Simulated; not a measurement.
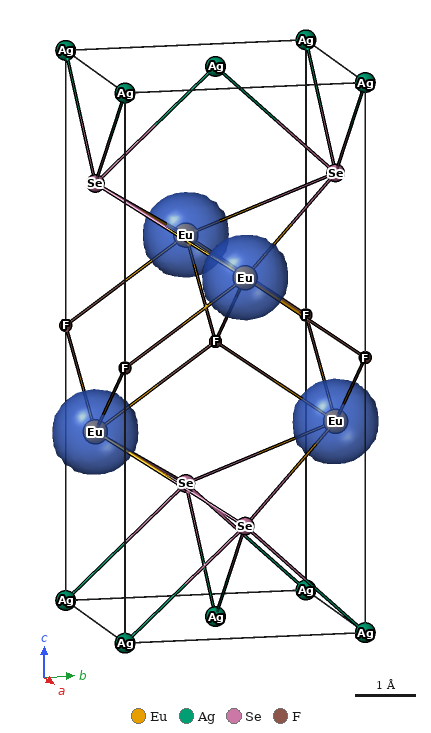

*EuAgSeF. Isosurface of the spin density at +0.8 e/Å³ (blue), seen slightly off an axis. Sticks mark near contacts.*

Space group P4/nmm; no Hubbard U on the f states and no spin–orbit coupling; spin-polarised.

The calculation used an electronic-structure code, DFT PBE, scalar-relativistic, plane waves, PAW.

In a PAW calculation such maps are meaningful between the atoms, not at the nuclei.

Q: Where is the spin, and how is it ordered?

A: The largest spin moments sit on Eu: +6.7 μB (×2) in one cell of 8 atoms: parallel main moments (a ferromagnetic arrangement) in this solution. The cell of the calculation (8 atoms) carries 13.9 μB of net spin moment.

Cost: the PBE cell relaxation behind this needed 82 s on 8 threads of Intel Xeon Platinum 8259CL (Skylake/Cascade Lake). Shared host; development build.
